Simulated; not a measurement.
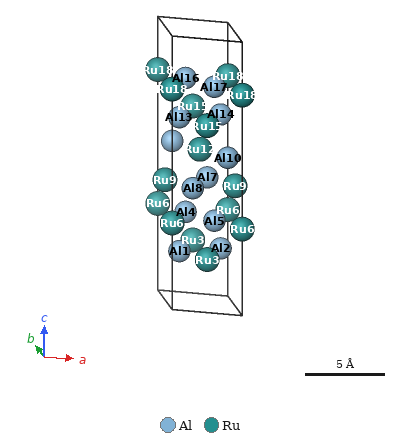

The structure as given in the input (spheres-only view of the cell of the calculation, with the vacuum cut short, seen slightly off an axis; atoms are numbered from 1 in the order of the input). An atom can appear more than once, as a periodic image.

## Single-point calculation, with input and output: Al$_{2}$Ru

System: Al$_{2}$Ru (slab, 18 atoms in the cell).
Method: DFT, PBE, plane waves, PAW, no spin polarisation.

The structure derives from a Materials Project entry. Figures and captions count atoms from 1; the log counts them from 0 in places.

## Input file
```yaml
crystal:
  lattice:
    - [4.6715837661, 0.0, 0.0]
    - [-2.2687706645, 4.0836717002, 0.0]
    - [0.0, 0.0, 26.0442584141]
  atoms:
    - { symbol: Al, position: [0.1709883338, 0.3290116662, 0.2879713402] }
    - { symbol: Al, position: [0.8290116662, 0.6709883338, 0.2879713402] }
    - { symbol: Ru, position: [0.5, 0.0, 0.2879713402] }
    - { symbol: Al, position: [0.3290116662, 0.6709883338, 0.3727828041] }
    - { symbol: Al, position: [0.6709883338, 0.3290116662, 0.3727828041] }
    - { symbol: Ru, position: [0.0, 0.0, 0.3727828041] }
    - { symbol: Al, position: [0.6709883338, 0.8290116662, 0.457594268] }
    - { symbol: Al, position: [0.3290116662, 0.1709883338, 0.457594268] }
    - { symbol: Ru, position: [0.0, 0.5, 0.457594268] }
    - { symbol: Al, position: [0.8290116662, 0.1709883338, 0.542405732] }
    - { symbol: Al, position: [0.1709883338, 0.8290116662, 0.542405732] }
    - { symbol: Ru, position: [0.5, 0.5, 0.542405732] }
    - { symbol: Al, position: [0.1709883338, 0.3290116662, 0.6272171959] }
    - { symbol: Al, position: [0.8290116662, 0.6709883338, 0.6272171959] }
    - { symbol: Ru, position: [0.5, 0.0, 0.6272171959] }
    - { symbol: Al, position: [0.3290116662, 0.6709883338, 0.7120286598] }
    - { symbol: Al, position: [0.6709883338, 0.3290116662, 0.7120286598] }
    - { symbol: Ru, position: [0.0, 0.0, 0.7120286598] }
basis:
  ecutwfc: 420
kpoints:
  mp_grid: { grid: [4, 4, 1] }
hamiltonian:
  xc: pbe
scf:
  occupations: { method: gaussian, width: 0.05 }
output:
  forces: true
  eigenvalues: true
  stress: true
efield:
  axis: 3
  dipole_correction: true
  ramp_width: 0.04
```

Run as:
```bash
dft run input.yaml --threads 2 --pin off --max-ram 5120MiB --backend cpu --events-out ev --progress --plain --runs-dir out
```

## What the program printed
```
Engine: dft, x86_64-unknown-linux-gnu
Pseudopotentials: kind: paw
Pseudopotential: Al, paw, valence charge 3, recommended cutoff 420 eV (normal), Al.paw
Pseudopotential: Ru, paw, valence charge 16, recommended cutoff 420 eV (normal), Ru.paw
Functional definition: PBE
  parameter kappa = 0.804
  parameter beta = 0.06672455060314922
  exchange = pbe_x(kappa = kappa, mu = beta*pi^2/3)
  correlation = pbe_c(beta = beta)
Crystal: 18 atoms, lattice volume = 496.852 Å³
Basis set: ecut = 420 eV, 9717 PW (Γ), exchange–correlation on 64×64×360 points (8 copies of the dense FFT grid, shifted against one another)
Bands: 84, of which v1, the nominal top of the filled ones, is band 66 counted from 1 (65 counted from 0)
Symmetry: 2 space group operations
k-points: 10 of 16
Non-local potential: Al, projectors of the file, l = 0: 2, l = 1: 2, l = 2: 1
Non-local potential: Ru, projectors of the file, l = 0: 3, l = 1: 2, l = 2: 2, l = 3: 1
PAW form: soft (Blöchl's): semilocal exchange-correlation on the pseudo side does not see the compensation charge
PAW one-centre angular grid: Al, 110 points (default); XC on 64 Gauss nodes
PAW one-centre angular grid: Ru, 590 points (default); XC on 64 Gauss nodes
Initial density: superposition of atomic densities (neutral atoms: chi_scale 0, normalization atom), corrected by the library's trained network
Initial wavefunctions: pseudopotential atomic-orbital guess
Functional: x = pbe(κ = 0.804, μ = 0.2195149727645171), c = pbe(β = 0.06672455060314922)
SCF iter   1: F=—  HF=-41729.924312 eV  |F-HF|=—  |Δ(HF+E_count)|=         —  Δρ=5.36e-3  dr2=2.26e-1  ethr=1.77e-3  p=0.000 e·Å  D=2.50e-14 V/Å  ΔV_dip=-0.00 eV  dr2_dipole=1.35e-6  V_vac-E_F(+/−)=4.77/4.77 eV  ⟨swp⟩=8.8  Hψ=4171  notcnv=0  defer=21
efield: sawtooth ramp at fractional position 0.9800 (placed from the atoms, in the widest stretch of the axis that holds none; the zero of the levels goes with the place), width 0.0400; the density the first Hamiltonian is built on has a dipole p = 0.000 e·Å; the dipole correction subtracts the counter field D = 2.50e-14 V/Å, which shifts the + side's vacuum level by -0.00 eV against the − side's; the planar-averaged density in the ramp window peaks in size at 5.6e-5 e/Å³
preconditioner: auto → LDOS  [metal: Δε(μ)=0.032 eV  Ē_g=5.878 eV  σ=0.050 eV  W_gap=0.32  n_scr=96 (ndim 8)  ℏωp=15.3 eV  f_vac=0.422  D(μ)=9.31/eV (n_scr^D=68)  β→1.0]
SCF iter   2: F=—  HF=-41729.930098 eV  |F-HF|=—  |Δ(HF+E_count)|=   5.79e-3  Δρ=4.47e-3  dr2=2.36e-1  ethr=1.71e-4  p=0.000 e·Å  D=1.47e-5 V/Å  ΔV_dip=-0.00 eV  dr2_dipole=1.10e-7  V_vac-E_F(+/−)=4.64/4.64 eV  ⟨swp⟩=2.6  Hψ=1507  notcnv=0  defer=103
SCF iter   3: F=—  HF=-41729.909530 eV  |F-HF|=—  |Δ(HF+E_count)|=   2.06e-2  Δρ=2.28e-3  dr2=5.35e-2  ethr=1.71e-4  p=0.000 e·Å  D=2.77e-6 V/Å  ΔV_dip=-0.00 eV  dr2_dipole=2.81e-8  V_vac-E_F(+/−)=4.63/4.63 eV  ⟨swp⟩=2.0  Hψ=1168  notcnv=0  defer=103
SCF iter   4: F=—  HF=-41729.903650 eV  |F-HF|=—  |Δ(HF+E_count)|=   5.88e-3  Δρ=1.04e-3  dr2=1.27e-2  ethr=4.06e-5  p=0.000 e·Å  D=2.49e-6 V/Å  ΔV_dip=-0.00 eV  dr2_dipole=2.73e-8  V_vac-E_F(+/−)=4.62/4.62 eV  ⟨swp⟩=2.8  Hψ=1412  notcnv=0  defer=103
SCF iter   5: F=—  HF=-41729.902619 eV  |F-HF|=—  |Δ(HF+E_count)|=   1.03e-3  Δρ=3.94e-4  dr2=2.18e-3  ethr=9.60e-6  p=0.000 e·Å  D=2.67e-6 V/Å  ΔV_dip=-0.00 eV  dr2_dipole=2.01e-8  V_vac-E_F(+/−)=4.61/4.61 eV  ⟨swp⟩=2.2  Hψ=1064  notcnv=0  defer=102
SCF iter   6: F=—  HF=-41729.902489 eV  |F-HF|=—  |Δ(HF+E_count)|=   1.30e-4  Δρ=1.64e-4  dr2=6.51e-4  ethr=1.65e-6  p=0.000 e·Å  D=2.23e-6 V/Å  ΔV_dip=-0.00 eV  dr2_dipole=5.15e-9  V_vac-E_F(+/−)=4.60/4.60 eV  ⟨swp⟩=2.1  Hψ=1072  notcnv=0  defer=102
SCF iter   7: F=—  HF=-41729.902460 eV  |F-HF|=—  |Δ(HF+E_count)|=   2.86e-5  Δρ=7.06e-5  dr2=5.62e-5  ethr=4.93e-7  p=0.000 e·Å  D=1.03e-6 V/Å  ΔV_dip=-0.00 eV  dr2_dipole=3.20e-9  V_vac-E_F(+/−)=4.58/4.58 eV  ⟨swp⟩=2.0  Hψ=965  notcnv=0  defer=102
SCF iter   8: F=—  HF=-41729.902954 eV  |F-HF|=—  |Δ(HF+E_count)|=   4.94e-4  Δρ=2.35e-5  dr2=5.19e-6  ethr=4.26e-8  p=0.000 e·Å  D=5.31e-7 V/Å  ΔV_dip=-0.00 eV  dr2_dipole=8.56e-11  V_vac-E_F(+/−)=4.58/4.58 eV  ⟨swp⟩=2.1  Hψ=1212  notcnv=0  defer=102
SCF iter   9: F=—  HF=-41729.902956 eV  |F-HF|=—  |Δ(HF+E_count)|=   2.18e-6  Δρ=2.37e-5  dr2=5.89e-6  ethr=3.93e-9  p=0.000 e·Å  D=1.57e-7 V/Å  ΔV_dip=-0.00 eV  dr2_dipole=5.34e-11  V_vac-E_F(+/−)=4.58/4.58 eV  ⟨swp⟩=2.4  Hψ=1225  notcnv=0  defer=102
SCF iter  10: F=—  HF=-41729.902957 eV  |F-HF|=—  |Δ(HF+E_count)|=   2.53e-7  Δρ=1.45e-5  dr2=2.21e-6  ethr=3.93e-9  p=0.000 e·Å  D=2.35e-7 V/Å  ΔV_dip=-0.00 eV  dr2_dipole=3.36e-10  V_vac-E_F(+/−)=4.57/4.57 eV  ⟨swp⟩=2.1  Hψ=1036  notcnv=0  defer=102
SCF iter  11: F=—  HF=-41729.902957 eV  |F-HF|=—  |Δ(HF+E_count)|=   7.80e-8  Δρ=4.29e-6  dr2=1.87e-7  ethr=1.67e-9  p=0.000 e·Å  D=1.40e-7 V/Å  ΔV_dip=-0.00 eV  dr2_dipole=4.10e-11  V_vac-E_F(+/−)=4.57/4.57 eV  ⟨swp⟩=2.1  Hψ=980  notcnv=0  defer=102
SCF iter  12: F=-41729.902957 eV  HF=-41729.902957 eV  |F-HF|=4.42e-9  |Δ(HF+E_count)|=   9.73e-8  Δρ=2.28e-6  dr2=5.21e-8  ethr=7.58e-11  p=0.000 e·Å  D=6.33e-8 V/Å  ΔV_dip=-0.00 eV  dr2_dipole=5.82e-12  V_vac-E_F(+/−)=4.57/4.57 eV  ⟨swp⟩=18.5  Hψ=4402  notcnv=0
SCF 1 converged in 12 iterations: F = -41729.902957 eV  dr2 = 5.21e-8
  greatest PAW one-centre occupation: 0.999 electrons in one spin orbital (limit 2), on the Ru atom at site 17 (counted from 0), in its partial waves of l = 0
```

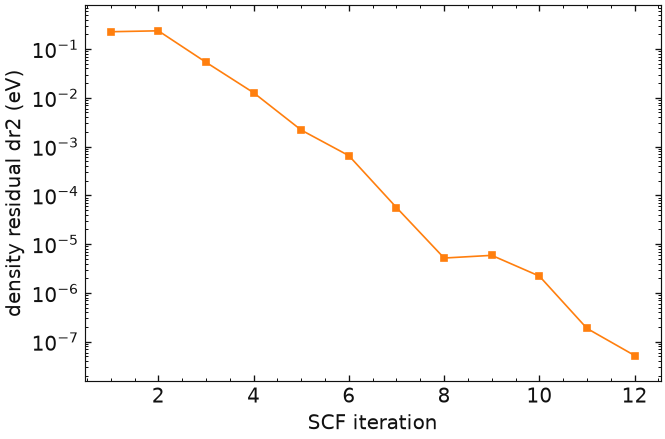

Convergence of the self-consistent field: density residual dr2 against the SCF iteration. The residual falls almost steadily, with no more than small rises.

```
SCF converged after 12 iterations
Free energy (F): -41729.902957 eV
Harris-Foulkes:  -41729.902957 eV  (|F-HF|=4.42e-9)
Internal energy: -41729.891706 eV  (E = F + TS)
E sigma→0 (E₀):  -41729.897331 eV
Entropy (-TS):   -0.011251 eV (-0.625 meV/atom)
Fermi energy:    4.661173 eV
Dipole field:    D = 0.000002 V/Å  (p = 0.000006 e·Å, saw-weighted, corrected)
Work function:   Φ+ = 4.5729 eV   Φ− = 4.5730 eV
Levels:          The Fermi level and band energies are counted from a zero that moves with the ramp; work functions are not
--- Per-component energies (eV) ---
  E_band       = -2039.215011
  E_kinetic    = 3381.749734
  E_local      = -100667.443057  (includes V_loc(G=0)·N_el)
  E_nonlocal   = 2188.437135
  E_hartree    = 48114.539069
  E_xc         = -1625.189985
  E_vxc        = -1789.015532  (∫ρ·V_xc dr)
  E_paw        = -26378.863939  (= ΣΔE_a)
  E_vpaw       = -1382.021115  (= ΣTr[D̂ρ^β])
  E_aug_tail   = -0.001116  (compensation charges beyond the density's cutoff)
  E_efield     = 0.000000  (sawtooth field / dipole correction)
  E_vefield    = 0.000000  (∫n·V_field dr)
  E_ewald      = 33256.880453
  E_smearing   = -0.011251  (= −TS)
  E_closure    = 0.000000  (closes the sum)
  Σ components = -41729.902957   (vs F -41729.902957, Δ=0.00e0)
--- Forces (eV/Å), atoms counted from 1 ---
  atom   1  Al    -0.25592123    -0.18122745    -0.63814808
  atom   2  Al     0.25592123     0.18122745    -0.63814808
  atom   3  Ru     0.00000000     0.00000000     1.19593454
  atom   4  Al     0.00196146     0.08418059    -0.20526763
  atom   5  Al    -0.00196146    -0.08418059    -0.20526763
  atom   6  Ru     0.00000000     0.00000000     0.42414999
  atom   7  Al     0.03287778     0.00681766    -0.00844827
  atom   8  Al    -0.03287778    -0.00681766    -0.00844827
  atom   9  Ru     0.00000000     0.00000000     0.08786996
  atom  10  Al    -0.03288355    -0.00681919     0.00845293
  atom  11  Al     0.03288355     0.00681919     0.00845293
  atom  12  Ru     0.00000000     0.00000000    -0.08785194
  atom  13  Al    -0.00195487    -0.08417627     0.20525577
  atom  14  Al     0.00195487     0.08417627     0.20525577
  atom  15  Ru     0.00000000     0.00000000    -0.42416752
  atom  16  Al     0.25592168     0.18122542     0.63815279
  atom  17  Al    -0.25592168    -0.18122542     0.63815279
  atom  18  Ru     0.00000000     0.00000000    -1.19593348
  max |Σ_I F_I| component: 3.42e-6 eV/Å
--- Stress (GPa, compression-positive) ---
       -2.780471      -0.324598       0.000000
       -0.324598      -2.421704       0.000000
        0.000000       0.000000       0.206412
  P = ⅓ Tr σ = -1.6653 GPa (-16.653 kbar)
--- Band table (eV; the first three rows and the last of 10) ---
  k-point 0: bands = ["-67.5304", "-67.5248", "-67.4817", "-67.4817", "-67.2158", "-67.2158", "-37.6454", "-37.6117", "-37.5689", "-37.5678", "-37.5637", "-37.5492", "-37.5366", "-37.5182", "-37.5031", "-37.5017", "-37.4799", "-37.4792", "-37.2841", "-37.2841", "-37.2568", "-37.2568", "-37.2071", "-37.2071", "-5.6742", "-5.0789", "-4.1831", "-3.0857", "-1.9458", "-1.2002", "0.0951", "0.1016", "0.2442", "0.3280", "0.7362", "0.9319", "1.1140", "1.2972", "1.4343", "1.5488", "1.5567", "1.5661", "1.7872", "1.8852", "1.9381", "2.0550", "2.0589", "2.3489", "2.3594", "2.3744", "2.4208", "2.5352", "2.6784", "2.8463", "3.0859", "3.1942", "3.4510", "3.5473", "3.6585", "3.8431", "3.9243", "3.9293", "4.0329", "4.5029", "5.1596", "5.4437", "5.5399", "5.8052", "6.8911", "7.1185", "7.1353", "7.1413", "7.1438", "7.4333", "7.4625", "7.6275", "7.7210", "7.8329", "7.9378", "8.0314", "8.0728", "8.3020", "8.3765", "8.4545"]
  k-point 1: bands = ["-67.5303", "-67.5247", "-67.4818", "-67.4818", "-67.2158", "-67.2158", "-37.6451", "-37.6102", "-37.5812", "-37.5805", "-37.5581", "-37.5366", "-37.5284", "-37.5179", "-37.5050", "-37.5036", "-37.4810", "-37.4810", "-37.2848", "-37.2848", "-37.2567", "-37.2567", "-37.2072", "-37.2072", "-5.0912", "-4.5145", "-3.6700", "-2.6257", "-1.6518", "-1.1383", "-0.9496", "-0.8771", "-0.2701", "0.0961", "0.4637", "0.5292", "0.7839", "0.8084", "1.0123", "1.3616", "1.4512", "1.7287", "1.8409", "1.9829", "2.0186", "2.0829", "2.4054", "2.4315", "2.5082", "2.6871", "2.8005", "2.8495", "2.9691", "2.9809", "3.1522", "3.2528", "3.4290", "3.4609", "3.5000", "3.6032", "3.6704", "3.8174", "3.8255", "3.8732", "4.4554", "4.4851", "4.6361", "4.6545", "5.8235", "6.1384", "6.3933", "6.5824", "6.7637", "6.9422", "6.9582", "7.2781", "7.5250", "8.0940", "8.2409", "8.5533", "8.7074", "8.7658", "8.7850", "9.0540"]
  k-point 2: bands = ["-67.5302", "-67.5246", "-67.4819", "-67.4819", "-67.2158", "-67.2158", "-37.6447", "-37.6077", "-37.5901", "-37.5877", "-37.5569", "-37.5278", "-37.5197", "-37.5166", "-37.5081", "-37.5071", "-37.4829", "-37.4822", "-37.2854", "-37.2854", "-37.2567", "-37.2567", "-37.2073", "-37.2073", "-3.5787", "-3.4871", "-3.2089", "-2.7145", "-2.2876", "-1.8800", "-1.6835", "-1.0344", "-0.9495", "-0.1110", "0.1341", "0.6103", "1.0127", "1.1238", "1.2413", "1.2568", "1.3588", "1.5095", "1.7360", "1.8390", "1.9175", "1.9873", "2.1573", "2.1932", "2.2419", "2.2843", "2.3442", "2.6477", "2.8145", "2.8556", "2.8887", "2.9396", "3.2416", "3.2894", "3.6461", "3.6587", "3.8485", "3.8702", "3.9212", "3.9470", "4.0259", "4.0665", "4.7026", "4.8159", "5.6816", "5.8116", "5.9734", "6.0365", "6.3698", "6.7317", "6.7896", "6.7956", "6.8429", "7.8243", "8.4247", "8.7536", "8.8181", "8.8634", "9.3984", "9.4630"]
  k-point 9: bands = ["-67.5274", "-67.5274", "-67.4818", "-67.4818", "-67.2158", "-67.2158", "-37.6334", "-37.6334", "-37.5873", "-37.5873", "-37.5330", "-37.5329", "-37.5235", "-37.5235", "-37.5086", "-37.5086", "-37.4817", "-37.4817", "-37.2850", "-37.2850", "-37.2552", "-37.2552", "-37.2078", "-37.2078", "-3.4485", "-3.4485", "-2.9206", "-2.9206", "-2.1332", "-2.1332", "-1.1693", "-1.1693", "-0.3435", "-0.3435", "0.1472", "0.1472", "0.7358", "0.7358", "1.2329", "1.2329", "1.4975", "1.4975", "1.9541", "1.9541", "2.1888", "2.1888", "2.2957", "2.2957", "2.4345", "2.4345", "2.4811", "2.4812", "2.6443", "2.6443", "2.8358", "2.8358", "2.9002", "2.9002", "3.1456", "3.1456", "3.5905", "3.5905", "3.6384", "3.6384", "3.8451", "3.8451", "5.0460", "5.0460", "5.4190", "5.4190", "5.9284", "5.9284", "6.7510", "6.7510", "7.9430", "7.9430", "8.1322", "8.1322", "8.7029", "8.7029", "9.0346", "9.0346", "9.8698", "9.8698"]
```

## Results in brief

```csv
quantity,value
outcome,converged
electrons treated,132
free energy,−41729.9030 eV
Fermi energy,4.661 eV
gap on the k-point mesh,none (metallic)
largest force (length of the vector),1.196 eV/Å
hardware,"2 threads of AMD EPYC (Zen 3), 32 GiB of memory available, shared host"
wall time,22 s (CPU time 44 s)
peak memory,0.96 GiB
```

## Remarks

Settings chosen away from the usual ones: kpoints.mp_grid.grid set to [4, 4, 1] (from [9, 9, 1]). These settings are looser than, or depart from, a standard set-up, so the numbers are not reference values for this system.
